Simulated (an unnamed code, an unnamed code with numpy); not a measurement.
## MoS2: Seebeck coefficient, 300 K against p-type doping, fitted and tested on a withheld row

The database entry behind the starting cell differs from later determinations by our own check (about 0.3 % long), so it need not match the best structure at ambient conditions.

System: MoS2, 2 Mo and 4 S in the cell, space group P6_3/mmc. Cell as run: a = 3.142, b = 3.142, c = 12.581 Å, angles 90.0, 90.0, 120.0°, 6 atoms. From the study “MoS2: band edges, effective masses and transport”.

Method: DFT PBEsol, scalar-relativistic, plane waves, PAW; PAW set soft_1 (unnamed code). Settings shared by all rows: cutoff 420 eV. The order of the valleys is fragile: by their volume potentials in PBEsol the K valley drops below the Γ–K at 0.53 valley at a volume change of about +3.4 %. Semilocal functionals usually give gaps that are too small, and light masses that are too light along with them. Spin–orbit coupling is left out, which can shift and split bands of the heavier elements. If the crystal is layered, the relaxed spacing and all that follows from it lack the dispersion forces that bind the layers.

Boltzmann transport in rigid bands with a constant relaxation time, without phonon drag. Mean of the diagonal.

Computed values, one withheld:

```
p-type doping (cm⁻³)  Seebeck coefficient, 300 K (μV/K)
            1.000e17                              678.5
            1.000e18                              480.2
            3.000e18                                  ?
            1.000e19                              283.3
            3.000e19                              192.3
            1.000e20                              103.6
            3.000e20                               46.4
            1.000e21                               33.4
```

What Seebeck coefficient, 300 K should the row at p-type doping = 3.000e18 cm⁻³ hold? Fit a suitable law to the other rows.

**Law.** For a non-degenerate semiconductor the Seebeck coefficient moves by (k/e) ln 10 = 198 μV/K for each decade of carriers, a straight line in log10 n. Only rows with |S| over 200 μV/K (a picked bound, near the onset of degeneracy) and past any maximum of |S| are used. In symbols, S = c0 + c1 log10 n, with Seebeck coefficient, 300 K in μV/K.

**Fit.** Least squares on 3 rows: the means are 18 for log10 n and 480.667 for the value; the sums about the means are Sxx = 2 and Sxy = -395.2. So c1 = Sxy/Sxx = -197.6 and c0 = 480.667 − c1 × 18 = 4037.47.

```
p-type doping (cm⁻³)  log10 n  computed     fit  computed − fit
            1.000e17       17     678.5  678.27            0.23
            1.000e18       18     480.2  480.67           -0.47
            1.000e19       19     283.3  283.07            0.23
```

The slope is -198 μV/K a decade, 100 % of the non-degenerate 198.

**Prediction.** At p-type doping = 3.000e18 cm⁻³, log10 n = 18.477, so the law predicts 386.41 μV/K. The computed value is 385.9 μV/K, 0.51 below the prediction (0.1 % of it). The row lies between fitted rows, so this is an interpolation.

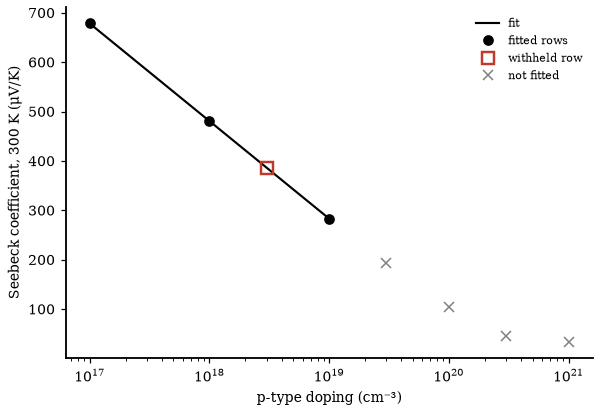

The rows, the fitted law and the withheld row.

Wall times in the study that this comes from, which may hold more runs than are used here (unnamed code, PBEsol, MoS2, 6 atoms, cutoff 420 eV), all on 4 threads of Arm Neoverse V1, shared host:

| run | k-mesh | dense mesh | runs | wall time |
| --- | --- | --- | --- | --- |
| SCF | 6×6×2 | – | 1 | 0.98 s |
| cell relaxation | 9×9×2 | – | 2 | 3.3 to 9.9 s each |
| SCF, dense-mesh levels and bands, from a saved state | 9×9×2 | 18×18×4 | 1 | 6.7 s |
| SCF and states at listed k-points, from a saved state | 9×9×2 | – | 3 | 2.1 to 9.2 s each |

Each time is that of one step. Some steps read the files of earlier runs, which need not all be listed here.

[Launcher and loader lines and one remark on files are left out of these logs.]

[Logs are printed without paths, hosts, clocks, repeated set-up lines and the standing remarks that a program may print on its own settings, such as how far it seeks lower states.]

[Hosts, paths, dates, database ids (printed as entryN), source tags and the programs' standing remarks are cut or masked in the printed files.]
